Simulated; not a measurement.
Single-point calculation of NaCl

- system: NaCl (2 atoms in the cell)
- method: DFT, PBE, plane waves, PAW, no spin polarisation

The structure derives from a Materials Project entry. Figures and captions count atoms from 1; the log counts them from 0 in places.

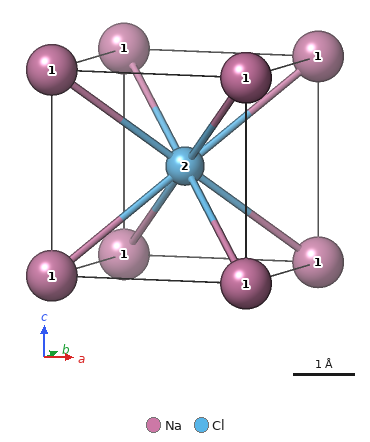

Fig. 1: The input geometry (ball-and-stick view of the cell of the calculation, seen slightly off an axis; atoms are numbered from 1 in the order of the input). Near neighbours in the crystal (not all of them lie inside the picture): Na has 8 Cl at 2.94 Å; Cl has 8 Na at 2.94 Å.

Results in brief:

```tsv
quantity	value
outcome	converged
space group (tolerance 0.01 Å)	Pm-3m (221)
electrons treated	16
free energy	−2569.2101 eV
Fermi energy	5.360 eV
gap on the k-point mesh	4.31 eV
pressure	3.09 GPa
largest force (length of the vector)	under 0.001 eV/Å
hardware	1 thread of Arm Neoverse V2, 24 GiB of memory available, shared host
wall time	4.2 s
peak memory	0.36 GiB
```

Remarks:

Settings chosen away from the usual ones: scf.mixing.preconditioner set to resta; crystal.symmetry set to {"detect": false}; basis.xc_grid set to 4.

Input:
```yaml
crystal:
  lattice:
    - [3.3965319883, 0.0, 0.0]
    - [0.0, 3.3965319883, 0.0]
    - [0.0, 0.0, 3.3965319883]
  atoms:
    - { symbol: Na, position: [0.0, 0.0, 0.0] }
    - { symbol: Cl, position: [0.5, 0.5, 0.5] }
  symmetry: { detect: false }
basis:
  ecutwfc: 420
  xc_grid: 4
kpoints:
  mp_grid: { grid: [6, 6, 6] }
hamiltonian:
  xc: pbe
scf:
  occupations: { method: gaussian, width: 0.02 }
  mixing: { preconditioner: resta }
output:
  forces: true
  eigenvalues: true
  stress: true
```

Command:
```bash
dft run input.yaml --threads 1 --pin off --max-ram 2560MiB --backend cpu --events-out ev --progress --plain --runs-dir out
```

Log:
```
Engine: dft, aarch64-unknown-linux-gnu
Pseudopotentials: kind: paw
Pseudopotential: Na, paw, valence charge 9, recommended cutoff 420 eV (normal), Na.paw
Pseudopotential: Cl, paw, valence charge 7, recommended cutoff 420 eV (normal), Cl.paw
Functional definition: PBE
  parameter kappa = 0.804
  parameter beta = 0.06672455060314922
  exchange = pbe_x(kappa = kappa, mu = beta*pi^2/3)
  correlation = pbe_c(beta = beta)
Crystal: 2 atoms, lattice volume = 39.184 Å³
Basis set: ecut = 420 eV, 751 PW (Γ), exchange–correlation on 96×96×96 points (64 copies of the dense FFT grid, shifted against one another)
Bands: 12, of which v1, the nominal top of the filled ones, is band 8 counted from 1 (7 counted from 0)
Symmetry: 1 space group operations
k-points: 112 of 216 (time reversal used)
Non-local potential: Na, projectors of the file, l = 0: 3, l = 1: 2, l = 2: 1
Non-local potential: Cl, projectors of the file, l = 0: 2, l = 1: 2, l = 2: 2
PAW form: soft (Blöchl's): semilocal exchange-correlation on the pseudo side does not see the compensation charge
PAW one-centre angular grid: Na, 110 points (default); XC on 64 Gauss nodes
PAW one-centre angular grid: Cl, 110 points (default); XC on 64 Gauss nodes
Initial density: superposition of atomic densities (neutral atoms: chi_scale 0, normalization atom), corrected by the library's trained network
Initial wavefunctions: pseudopotential atomic-orbital guess
Functional: x = pbe(κ = 0.804, μ = 0.2195149727645171), c = pbe(β = 0.06672455060314922)
SCF iter   1: F=—  HF=-2569.210109 eV  |F-HF|=—  |Δ(HF+E_count)|=         —  Δρ=6.61e-4  dr2=2.16e-4  ethr=1.77e-3  ⟨swp⟩=6.6  Hψ=7899  notcnv=0
preconditioner: resta → Resta (q_TF=auto, 2.350 Å⁻¹)  ε∞=2.1, the Penn estimate 2.075606648309291  [insulator: Δε(μ)=4.295 eV  Ē_g=21.401 eV  σ=0.020 eV  W_gap=1.00  ℏωp=22.2 eV]
SCF iter   2: F=—  HF=-2569.210284 eV  |F-HF|=—  |Δ(HF+E_count)|=   1.75e-4  Δρ=8.46e-4  dr2=4.22e-4  ethr=1.35e-6  ⟨swp⟩=2.3  Hψ=3309  notcnv=0
SCF iter   3: F=—  HF=-2569.210198 eV  |F-HF|=—  |Δ(HF+E_count)|=   8.69e-5  Δρ=5.52e-4  dr2=1.86e-4  ethr=1.35e-6  ⟨swp⟩=1.1  Hψ=1367  notcnv=0
SCF iter   4: F=—  HF=-2569.210166 eV  |F-HF|=—  |Δ(HF+E_count)|=   3.15e-5  Δρ=3.88e-4  dr2=9.08e-5  ethr=1.16e-6  ⟨swp⟩=1.0  Hψ=1344  notcnv=0
SCF iter   5: F=—  HF=-2569.210141 eV  |F-HF|=—  |Δ(HF+E_count)|=   2.55e-5  Δρ=2.01e-4  dr2=2.19e-5  ethr=5.67e-7  ⟨swp⟩=1.6  Hψ=1578  notcnv=0
SCF iter   6: F=—  HF=-2569.210156 eV  |F-HF|=—  |Δ(HF+E_count)|=   1.53e-5  Δρ=3.61e-4  dr2=6.98e-5  ethr=1.37e-7  ⟨swp⟩=2.0  Hψ=1792  notcnv=0  recentre
SCF iter   7: F=—  HF=-2569.210138 eV  |F-HF|=—  |Δ(HF+E_count)|=   1.77e-5  Δρ=1.77e-4  dr2=1.93e-5  ethr=1.37e-7  ⟨swp⟩=2.0  Hψ=1747  notcnv=0
SCF iter   8: F=—  HF=-2569.210136 eV  |F-HF|=—  |Δ(HF+E_count)|=   2.43e-6  Δρ=1.39e-4  dr2=1.19e-5  ethr=1.20e-7  ⟨swp⟩=1.0  Hψ=1344  notcnv=0
SCF iter   9: F=—  HF=-2569.210133 eV  |F-HF|=—  |Δ(HF+E_count)|=   2.59e-6  Δρ=8.40e-5  dr2=4.36e-6  ethr=7.42e-8  ⟨swp⟩=1.0  Hψ=1344  notcnv=0
SCF iter  10: F=-2569.210132 eV  HF=-2569.210132 eV  |F-HF|=2.76e-8  |Δ(HF+E_count)|=   1.51e-6  Δρ=8.35e-6  dr2=4.09e-8  ethr=6.25e-10  ⟨swp⟩=3.1  Hψ=5088  notcnv=0
SCF 1 converged in 10 iterations: F = -2569.210132 eV  dr2 = 4.09e-8
  greatest PAW one-centre occupation: 0.999 electrons in one spin orbital (limit 2), on the Na atom at site 0 (counted from 0), in its partial waves of l = 0
```

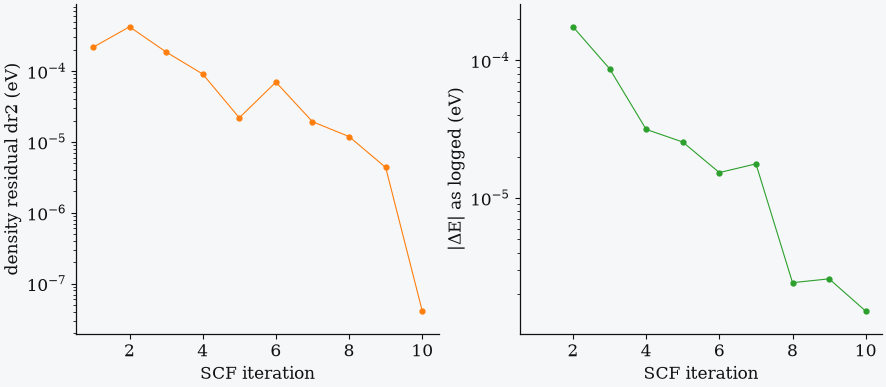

Fig. 2: Convergence of the self-consistent field: density residual dr2 and size of the energy change against the SCF iteration. The residual comes down, with one marked jump up, by a factor of about 3, at step 6.

```
SCF converged after 10 iterations
Free energy (F): -2569.210132 eV
Harris-Foulkes:  -2569.210132 eV  (|F-HF|=2.76e-8)
Internal energy: -2569.210132 eV  (E = F + TS)
E sigma→0 (E₀):  -2569.210132 eV
Fermi energy:    5.359552 eV
--- Per-component energies (eV) ---
  E_band       = -216.776369
  E_kinetic    = 283.945966
  E_local      = -1427.781993  (includes V_loc(G=0)·N_el)
  E_nonlocal   = 143.603020
  E_hartree    = 497.088716
  E_xc         = -147.491740
  E_vxc        = -173.955219  (∫ρ·V_xc dr)
  E_paw        = -922.515952  (= ΣΔE_a)
  E_vpaw       = -36.763535  (= ΣTr[D̂ρ^β])
  E_aug_tail   = 0.000028  (compensation charges beyond the density's cutoff)
  E_ewald      = -996.058177
  E_smearing   = -0.000000  (= −TS)
  E_closure    = -0.000000  (closes the sum)
  Σ components = -2569.210132   (vs F -2569.210132, Δ=0.00e0)
--- Forces (eV/Å), atoms counted from 1 ---
  atom   1  Na    -0.00000005    -0.00000039    -0.00000036
  atom   2  Cl     0.00000006     0.00000016    -0.00000008
  max |Σ_I F_I| component: 4.38e-7 eV/Å
--- Stress (GPa, compression-positive) ---
        3.093771       0.000001       0.000000
        0.000001       3.093749       0.000000
        0.000000       0.000000       3.093752
  P = ⅓ Tr σ = 3.0938 GPa (30.938 kbar)
--- Band table (eV; the first three rows and the last of 112) ---
  k-point 0: bands = ["-46.9011", "-18.7967", "-18.7967", "-18.7967", "-10.5122", "2.6345", "2.6345", "2.6345", "7.5138", "11.6074", "11.6074", "19.0207"]
  k-point 1: bands = ["-46.9005", "-18.8115", "-18.7954", "-18.7954", "-10.4061", "1.7283", "2.6984", "2.6984", "8.2777", "11.9201", "12.3152", "17.2708"]
  k-point 2: bands = ["-46.8993", "-18.8408", "-18.7928", "-18.7928", "-10.1792", "0.3924", "2.8318", "2.8318", "9.5562", "12.7856", "12.9162", "15.6994"]
  k-point 111: bands = ["-46.8942", "-18.8330", "-18.8330", "-18.8330", "-9.3837", "1.0628", "1.0628", "1.0628", "10.2795", "10.2795", "10.2795", "15.6299"]
```

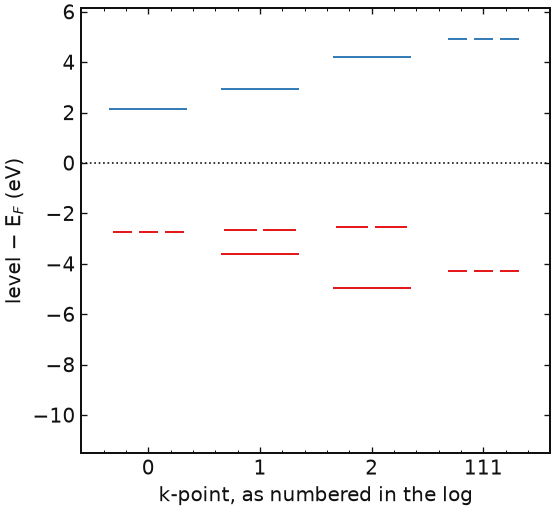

Fig. 3: Kohn–Sham levels near the Fermi level (dotted) at the few k-points that the log prints; levels within 0.02 eV of each other stand side by side. Among these points the highest filled and lowest empty levels are 4.68 eV apart; the gap on the full mesh, 4.31 eV, has an edge at a point that isn't printed.
